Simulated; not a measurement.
# ZrO₂ seen along its three axes

ZrO₂ (space group Pnma, No. 62), with a = 7.645 Å, b = 3.425 Å and c = 5.394 Å. The picture shows the structure after relaxing cell and atoms with PBEsol.

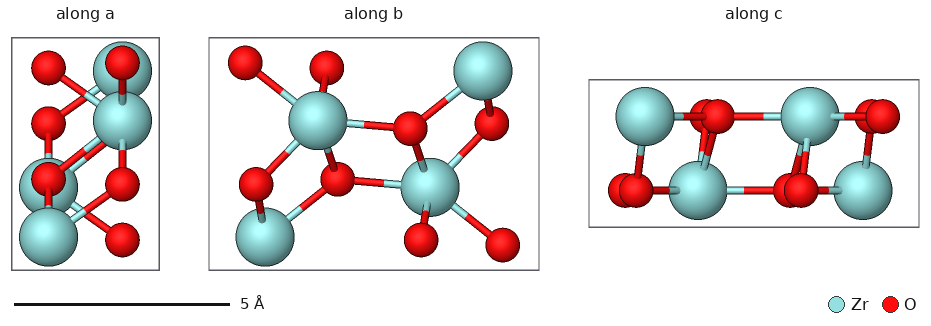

All three outlines are rectangles: b and c (3.42 by 5.39 Å) down a, a and c (7.65 by 5.39 Å) down b and a and b (7.65 by 3.42 Å) down c.

ZrO₂ normally takes another structure (P2₁/c).

Measured cost: 41 s on 4 threads of Arm Neoverse V1, shared host (cell relaxation, PBEsol, ZrO2, 12 atoms, k-mesh 4×6×4, cutoff 600 eV).
